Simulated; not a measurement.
**Vibrations at H_i in BaWO4 (I4_1/a)**

Which modes are local to H_i in BaWO4 (I4_1/a), and how do they shift with mass?

Program: an electronic-structure code. Level of theory: plane-wave PAW DFT, PBEsol; finite-displacement force constants among the atoms nearest to a defect, the others at rest. Results are calculated unless marked as measured.

**1. The starting structure**

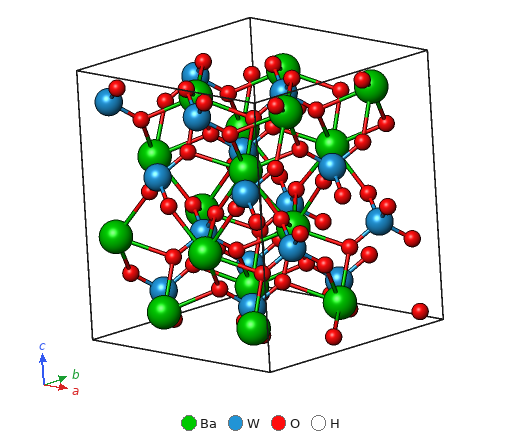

The cell as given, slightly off an axis (barium green, tungsten blue, oxygen red, hydrogen white). Bonds to atoms that aren't drawn are left out. H lies hidden behind other atoms in this view.

The cell holds 97 atoms: 16 Ba, 16 W, 64 O and 1 H. Cell: a = 11.213 Å, b = 11.213 Å, c = 12.553 Å, α = 90.0°, β = 90.0°, γ = 90.0°. It derives from BaWO4 (space group I4_1/a). Nearest the centre at fractional (0.430, 0.402, 0.628): O16 at 0.89 Å, H97 at 1.12 Å, Ba75 at 2.18 Å, O20 at 2.30 Å, O65 at 2.57 Å, Ba49 at 2.66 Å, W30 at 2.76 Å, O93 at 2.97 Å. The cell carries charge +1.

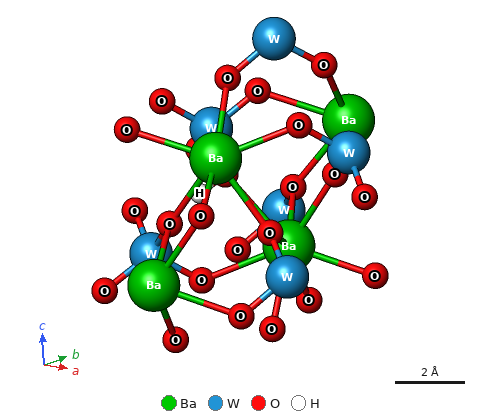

The atoms within 5 Å of the centre.

The cell's shortest repeat is 11.2 Å.

**2. Vibrational modes, charge +1**

Forces under small displacements give the force constants. A mode that lives on the defect needs only the atoms around it, at up to six displacements each.

The 7 atoms nearest to the defect's light atom are displaced in turn, the others stay at rest.

The input, phon.qp1/input.yaml:

```yaml
crystal:
  lattice:
    - [11.21261751, 0.0, 0.0]
    - [0.0, 11.21261751, 0.0]
    - [0.0, 0.0, 12.55308804]
  atoms:
    - { symbol: Ba, position: [-0.00406620465, 0.24950985759, 0.74846341455] }
    - { symbol: Ba, position: [0.25178495266, -0.0036648128, 0.2505793323] }
[... 5 atom lines left out ...]
    - { symbol: W, position: [0.24258222179, 0.25614789878, 0.49253721948] }
[... 1 atom line left out ...]
    - { symbol: O, position: [0.31095970187, 0.36942609163, 0.41440401912] }
    - { symbol: O, position: [0.19007670847, 0.12863641524, 0.42208418696] }
    - { symbol: O, position: [0.43586674186, 0.38459104829, 0.916173156] }
[... 1 atom line left out ...]
    - { symbol: O, position: [0.31783589894, 0.11938209618, 0.82929030591] }
[... 1 atom line left out ...]
    - { symbol: O, position: [0.36761514345, 0.42282448064, 0.66737208485] }
    - { symbol: O, position: [0.12690314078, 0.32069405615, 0.57069505479] }
[... 2 atom lines left out ...]
    - { symbol: O, position: [0.35808441883, 0.21559847846, 0.58690017896] }
    - { symbol: O, position: [0.13657559474, 0.0690710332, 0.67045224576] }
[... 1 atom line left out ...]
    - { symbol: O, position: [0.18415696399, 0.38807798864, 0.82850843075] }
    - { symbol: O, position: [0.43394477589, 0.13754415779, 0.33113419829] }
[... 5 atom lines left out ...]
    - { symbol: W, position: [0.24916037339, 0.49953028923, 0.74878151026] }
[... 1 atom line left out ...]
    - { symbol: W, position: [0.25157664781, 0.74612548393, 0.50285197967] }
[... 2 atom lines left out ...]
    - { symbol: O, position: [0.18595721638, 0.63326078746, 0.42167110696] }
[... 2 atom lines left out ...]
    - { symbol: O, position: [0.31592780833, 0.61269774453, 0.82592506971] }
[... 5 atom lines left out ...]
    - { symbol: O, position: [0.3623047301, 0.6761925962, 0.58555330275] }
    - { symbol: O, position: [0.13322716896, 0.56229764527, 0.67222007892] }
[... 2 atom lines left out ...]
    - { symbol: O, position: [0.43828280639, 0.63472333783, 0.3297038768] }
    - { symbol: Ba, position: [0.51890481421, 0.24024991299, 0.7604062246] }
[... 1 atom line left out ...]
    - { symbol: Ba, position: [0.50058450415, 0.00214997783, 0.49774680665] }
[... 4 atom lines left out ...]
    - { symbol: W, position: [0.74964789983, 0.24940833851, 0.49965855216] }
[... 2 atom lines left out ...]
    - { symbol: O, position: [0.68560303045, 0.13451120088, 0.41947548223] }
[... 1 atom line left out ...]
    - { symbol: O, position: [0.56489485215, 0.36666375092, 0.32826391791] }
[... 2 atom lines left out ...]
    - { symbol: O, position: [0.86459713757, 0.43748389379, 0.66982110234] }
    - { symbol: O, position: [0.63321458055, 0.31121733251, 0.5800874983] }
[... 3 atom lines left out ...]
    - { symbol: O, position: [0.63544980749, 0.05814828758, 0.67001280636] }
[... 1 atom line left out ...]
    - { symbol: O, position: [0.68943642823, 0.38586110116, 0.8319947382] }
[... 1 atom line left out ...]
    - { symbol: Ba, position: [0.5031121502, 0.75503516898, 0.74907953227] }
[... 1 atom line left out ...]
    - { symbol: Ba, position: [0.5080994516, 0.50224626676, 0.49578128535] }
[... 2 atom lines left out ...]
    - { symbol: W, position: [0.7505744601, 0.50195022152, 0.7507820334] }
    - { symbol: W, position: [0.50101886819, 0.49948986511, -0.00335505122] }
[... 1 atom line left out ...]
    - { symbol: O, position: [0.56447646807, 0.61570840192, 0.91738198187] }
[... 1 atom line left out ...]
    - { symbol: O, position: [0.68977827909, 0.6341294248, 0.4194848398] }
[... 9 atom lines left out ...]
    - { symbol: O, position: [0.63324460991, 0.56441523721, 0.67194618011] }
[... 3 atom lines left out ...]
    - { symbol: H, position: [0.35551827242, 0.33679174707, 0.63663849793] }
  host:
    repeats: [2, 2, 1]
    atoms:
      - { symbol: Ba, position: [0.0, 0.5, 0.75] }
      - { symbol: Ba, position: [0.5, 0.0, 0.25] }
      # ... 22 more atoms of the perfect host
total_charge: 1
basis:
  ecutwfc: 420
  xc_grid: 2
hamiltonian:
  xc: pbesol
kpoints:
  mp_grid: { grid: [1, 1, 1] }
scf:
  occupations: { method: fermi_dirac, width: 0.01 }
  max_iter: 60
output: {}
checkpoint:
  read: "../qp1.relax_smeared.run"
  write: "../phon.qp1.run"
  compress: false
  write_wavefunctions: false
  write_every: 100000
phonons:
  supercell: [1, 1, 1]
  displaced_sites: [7, 15, 16, 19, 29, 48, 96]
```

Launch:

```bash
dft run input.yaml --threads 4 --pin off --max-ram 7536MiB --backend cpu --events-out ev --progress --plain --runs-dir out
```

Numbers of over 12 decimals in the logs are rounded to 6 here.

Log:

```text
[... repeated set-up lines and file paths are left out, and long positions are rounded to six places ...]
Engine: dft, x86_64-unknown-linux-gnu
Pseudopotentials: kind: paw
Pseudopotential: Ba, paw, valence charge 10, recommended cutoff 420 eV (normal), Ba.paw
Pseudopotential: W, paw, valence charge 14, recommended cutoff 420 eV (normal), W.paw
Pseudopotential: O, paw, valence charge 6, recommended cutoff 420 eV (normal), O.paw
Pseudopotential: H, paw, valence charge 1, recommended cutoff 420 eV (normal), H.paw
Functional definition: PBEsol
  exchange = pbesol_x
  correlation = pbesol_c
Crystal: 97 atoms, lattice volume = 1578.209 Å³
Basis set: ecut = 420 eV, 30789 PW (Γ), exchange–correlation on 150×150×180 points (8 copies of the dense FFT grid, shifted against one another)
Bands: 481, of which v1, the nominal top of the filled ones, is band 384 counted from 1 (383 counted from 0)
Symmetry: 1 space group operations
k-points: 1
Non-local potential: Ba, projectors of the file, l = 0: 3, l = 1: 2, l = 2: 2, l = 3: 2
Non-local potential: W, projectors of the file, l = 0: 3, l = 1: 2, l = 2: 2, l = 3: 1
Non-local potential: O, projectors of the file, l = 0: 2, l = 1: 2, l = 2: 1
Non-local potential: H, projectors of the file, l = 0: 2, l = 1: 1
PAW form: soft (Blöchl's): semilocal exchange-correlation on the pseudo side does not see the compensation charge
PAW frozen core: Ba, regenerated for the run's functional, and the local potential with it (the file was generated under x = pbe(κ = 0.804, μ = 0.219515), c = pbe(β = 0.066725))
PAW frozen core: W, regenerated for the run's functional, and the local potential with it (the file was generated under x = pbe(κ = 0.804, μ = 0.219515), c = pbe(β = 0.066725))
PAW frozen core: O, regenerated for the run's functional, and the local potential with it (the file was generated under x = pbe(κ = 0.804, μ = 0.219515), c = pbe(β = 0.066725))
PAW one-centre angular grid: Ba, 194 points (default); XC on 64 Gauss nodes
PAW one-centre angular grid: W, 590 points (default); XC on 64 Gauss nodes
PAW one-centre angular grid: O, 110 points (default); XC on 64 Gauss nodes
PAW one-centre angular grid: H, 110 points (default); XC on 64 Gauss nodes
Initial density: read from a saved state, or passed on in memory by an earlier SCF of this step, an earlier step, the calling program or the single point that the run made first
Initial wavefunctions: those read from a saved state, or passed on in memory by an earlier step or the calling program
Functional: x = pbesol(κ = 0.804, μ = 0.123457), c = pbesol(β = 0.046)
iter 1 solved again at ethr=1.08e-11 eV; its pass at ethr=3.10e-3 eV (dr2=8.29e-8 eV) is discarded
SCF iter   1: F=—  HF=-293919.821239 eV  |F-HF|=—  |Δ(HF+E_count)|=         —  Δρ=2.47e-6  dr2=8.28e-8  ethr=1.08e-11  ⟨swp⟩=2.0  Hψ=1341  notcnv=0
preconditioner: auto → Resta (q_TF=auto, 2.420 Å⁻¹)  ε∞=4.2  [insulator: Δε(μ)=4.221 eV  Ē_g=13.161 eV  σ=0.010 eV  W_gap=1.00  n_scr=380 (ndim 8)  ℏωp=23.6 eV  f_vac=0.051  D(μ)=0.00/eV (n_scr^D=0)  ε∞_Penn≈4.2]
SCF iter   2: F=—  HF=-293919.821239 eV  |F-HF|=—  |Δ(HF+E_count)|=   1.08e-8  Δρ=1.46e-6  dr2=3.27e-8  ethr=1.08e-11  ⟨swp⟩=3.0  Hψ=692  notcnv=0
SCF iter   3: F=—  HF=-293919.821239 eV  |F-HF|=—  |Δ(HF+E_count)|=   1.27e-8  Δρ=1.09e-6  dr2=2.16e-8  ethr=4.26e-12  ⟨swp⟩=2.0  Hψ=784  notcnv=0
SCF iter   4: F=—  HF=-293919.821239 eV  |F-HF|=—  |Δ(HF+E_count)|=  3.49e-10  Δρ=2.18e-7  dr2=8.74e-10  ethr=2.82e-12  ⟨swp⟩=2.0  Hψ=863  notcnv=0
SCF iter   5: F=—  HF=-293919.821239 eV  |F-HF|=—  |Δ(HF+E_count)|=  2.91e-10  Δρ=1.57e-7  dr2=3.67e-10  ethr=1.00e-12  ⟨swp⟩=2.0  Hψ=772  notcnv=0
SCF iter   6: F=-293919.821239 eV  HF=-293919.821239 eV  |F-HF|=5.82e-11  |Δ(HF+E_count)|=  5.82e-11  Δρ=3.73e-8  dr2=2.36e-11  ethr=1.00e-12  ⟨swp⟩=4.0  Hψ=2139  notcnv=0
SCF 1 converged in 6 iterations: F = -293919.821239 eV  dr2 = 2.36e-11
[...]
SCF 9 converged in 7 iterations: F = -293919.821030 eV  dr2 = 2.82e-12
[...]
SCF 10 converged in 10 iterations: F = -293919.821028 eV  dr2 = 4.63e-12
[...]
SCF 11 converged in 7 iterations: F = -293919.821036 eV  dr2 = 2.54e-12
[...]
SCF 12 converged in 11 iterations: F = -293919.821076 eV  dr2 = 1.93e-12
[...]
SCF 13 converged in 7 iterations: F = -293919.821028 eV  dr2 = 2.28e-12
[...]
SCF 14 converged in 11 iterations: F = -293919.821054 eV  dr2 = 2.05e-12
[...]
SCF 39 converged in 9 iterations: F = -293919.821219 eV  dr2 = 3.93e-12
[...]
SCF 40 converged in 11 iterations: F = -293919.821219 eV  dr2 = 3.00e-12
[...]
SCF 41 converged in 9 iterations: F = -293919.821222 eV  dr2 = 4.13e-12
[...]
SCF 42 converged in 10 iterations: F = -293919.821218 eV  dr2 = 5.40e-12
[...]
SCF 43 converged in 9 iterations: F = -293919.821215 eV  dr2 = 3.47e-12
SCF converged after 6 iterations
Free energy (F): -293919.821239 eV
Harris-Foulkes:  -293919.821239 eV  (|F-HF|=5.82e-11)
Internal energy: -293919.821239 eV  (E = F + TS)
E sigma→0 (E₀):  -293919.821239 eV
Fermi energy:    8.253303 eV
--- Per-component energies (eV) ---
  E_band       = -5698.764561
  E_kinetic    = 21011.960824
  E_local      = -52629.250971  (includes V_loc(G=0)·N_el)
  E_nonlocal   = 4060.044254
  E_hartree    = 19333.128324
  E_xc         = -11543.836726
  E_vxc        = -11922.285599  (∫ρ·V_xc dr)
  E_paw        = -226957.298218  (= ΣΔE_a)
  E_vpaw       = -4885.643809  (= ΣTr[D̂ρ^β])
  E_aug_tail   = 0.153982  (compensation charges beyond the density's cutoff)
  E_ewald      = -47202.952738
  E_core_change = 8.230031  (= ΣΔE_core)
  E_smearing   = -0.000000  (= −TS)
  E_closure    = 0.000000  (closes the sum)
  E_deformation_potential = 16.073630  (in the stress; not in F)
  Σ components = -293919.821239   (vs F -293919.821239, Δ=0.00e0)
--- Forces (eV/Å), atoms counted from 1 ---
  atom   1  Ba     0.00126438     0.00079533    -0.00027254
  atom   2  Ba    -0.00039945    -0.00022208    -0.00007484
  [... 5 atoms left out ...]
  atom   8  W      0.00845400    -0.00178022     0.00955531
  [... 1 atom left out ...]
  atom  10  O      0.00149876     0.00323991    -0.00357316
  [... 5 atoms left out ...]
  atom  16  O     -0.00646198    -0.00602731     0.00004573
  [... 3 atoms left out ...]
  atom  20  O     -0.00542766    -0.00020910    -0.00488750
  [... 9 atoms left out ...]
  atom  30  W      0.00217340    -0.00051008    -0.00146362
  [... 18 atoms left out ...]
  atom  49  Ba     0.00105442    -0.00059171     0.00077504
  [... 15 atoms left out ...]
  atom  65  O      0.00003311    -0.00091418    -0.00021569
  [... 9 atoms left out ...]
  atom  75  Ba    -0.00109854    -0.00140995    -0.00075754
  [... 17 atoms left out ...]
  atom  93  O     -0.00076061    -0.00028077    -0.00049727
  [... 3 atoms left out ...]
  atom  97  H      0.00424168     0.00299444    -0.00340051
  max |Σ_I F_I| component: 5.75e-7 eV/Å
--- Band table (eV) ---
  k-point 0: bands = ["-67.6321", "-67.2050", "-66.9529", "-66.9222", [... 473 left out ...] "13.5759", "13.6476", "13.6746", "13.7227"]
--- Phonons: 42 displaced members + reference (amplitude 0.0025 Å, Σ member SCF iterations 377) ---
  symmetry images taken by strict's conditions (phonons.symmetry_images: auto; settled by no image being taken that strict refuses)
  force constants formed among 7 of 97 sites (W 7, O 15, O 16, O 19, W 29, Ba 48, H 96); the other 90 at rest. The modes move the named sites alone.
  the frequencies, the zero-point energy and the sums are of the block with the acoustic sum rule laid on its rows. Row sums over every site: 1.4e-4 eV/Å² at the most
  transpose residual: 3.6e-4 eV/Å²
  largest component of a force at the reference: 9.6e-3 eV/Å on a named site, 3.6e-3 eV/Å on a site at rest
  frequencies among the named sites at Γ of the cell (cm⁻¹): 91.56 100.91 109.38 118.56 190.49 194.75 214.93 225.64 234.35 256.56 295.61 317.32 329.47 347.33 365.68 721.99 763.71 859.17 980.48 1177.25 2329.07
  unstable modes among the named sites: 0
  frequencies as built, with no sum rule (cm⁻¹): 91.55 100.91 109.38 118.56 190.49 194.75 214.93 225.64 234.35 256.56 295.61 317.32 329.47 347.33 365.68 721.99 763.71 859.17 980.47 1177.24 2329.07
  zero-point energy: 0.633821 eV/cell   skipped modes (ω ≤ 0): 0
  not written: the harmonic force-constant file, the file of eigenvectors (these modes' are written with the force constants), the density of states and the dispersion, which are of every site
```

Elapsed: 8 min, on 4 threads of Intel Xeon 6975P-C (Granite Rapids), shared host; peak memory 2.7 GiB.

Frequencies (cm⁻¹): 92, 101, 109, 119, 190, 195, 215, 226, 234, 257, 296, 317, 329, 347, 366, 722, 764, 859, 980, 1177, 2329.

The highest modes, neighbours within 0.3 cm⁻¹ together, with the atoms that hold the largest share of the mass-weighted motion:

```tsv
mode (cm⁻¹)	modes	mostly on	share
2329	1	H97	0.92
1177	1	H97	0.96
980	1	H97	0.95
859	1	O17	0.81
764	1	O20	0.76
722	1	O16	0.86
366	1	3 O atoms	0.59
347	1	3 O atoms	0.73
329	1	W30	0.56
317	1	W30	0.77
296	1	2 W atoms	0.57
257	1	3 O atoms	0.84
```

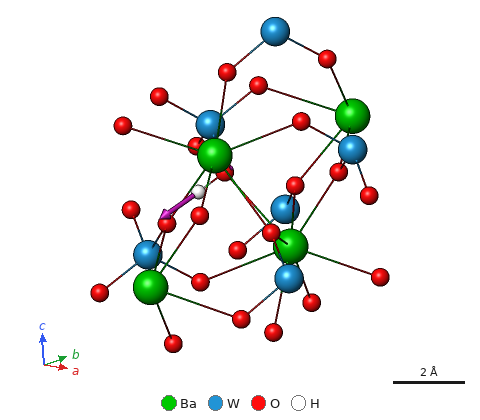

Displacements in the mode at 2329 cm⁻¹; arrows are exaggerated.

The same force constants with one atom's mass changed (harmonic; one of equivalent atoms and modes; a selection: the three modes with most weight on each atom were tried, and rows pass where the shift fits the atom's share). 0.113 u is the muon, whose zero-point motion makes the harmonic value poor.

```tsv
atom	mass (u)	new mass (u)	mode (cm⁻¹)	with the new mass (cm⁻¹)	old over new
H97	1.008	0.113	2329	6713	0.347
H97	1.008	2.014	2329	1712	1.361
H97	1.008	2.014	1177	873	1.348
H97	1.008	3.016	2329	1453	1.603
H97	1.008	3.016	980	574	1.709
O20	15.999	17.999	764	729	1.048
O16	15.999	17.999	722	686	1.052
O20	15.999	17.999	257	252	1.017
O16	15.999	17.999	234	224	1.044
O16	15.999	17.999	226	221	1.019
O20	15.999	17.999	226	220	1.025
```

**3. Outcome**

```
atoms displaced      : 7
highest modes        : 2329, 1177, 980, 859 cm⁻¹
highest mode lies on : H97, share 0.92
```

**Reading.** The highest mode among the displaced atoms lies at 2329 cm⁻¹, with a share of 0.92 on H97. More than 3 % above the host's highest zone-centre mode (919 cm⁻¹, from a linear-response run of the host's unit cell, which may be at another functional or a lower cutoff, so it is good to some per cent) lie 2329 cm⁻¹ (H97), 1177 cm⁻¹ (H97), 980 cm⁻¹ (H97). A mode above the host's spectrum can't spread into the crystal, and holding atoms can only lower the highest mode, so that one is local unless the host has higher modes off the zone centre. In the relaxed cell the nearest neighbours of H97 are O16 at 1.05 Å, O20 at 1.50 Å and W8 at 2.39 Å. Deuterium moves the 2329 cm⁻¹ mode to 1712 cm⁻¹, a ratio of 1.361 against √2 = 1.414 for a hydrogen on a fixed wall. These values are harmonic: anharmonicity lowers a free stretch of hydrogen by some per cent, and for hydrogen in a short hydrogen bond or a bridge it is much larger. Limits: harmonic modes at zero temperature, the far atoms held, one cell of 97 atoms sampled at the zone centre, and PBEsol's own bond lengths, which move frequencies by a few per cent.

[Logs are printed without paths, hosts, clocks, repeated set-up lines and the standing remarks that a program may print on its own settings, such as how far it seeks lower states.]

[Hosts, paths, dates, database ids (printed as entryN), source tags and the programs' standing remarks are cut or masked in the printed files.]

[For some hosts the program warned that the k-mesh of the response run may be too coarse for force constants and the static dielectric constant; such warnings are not shown here.]
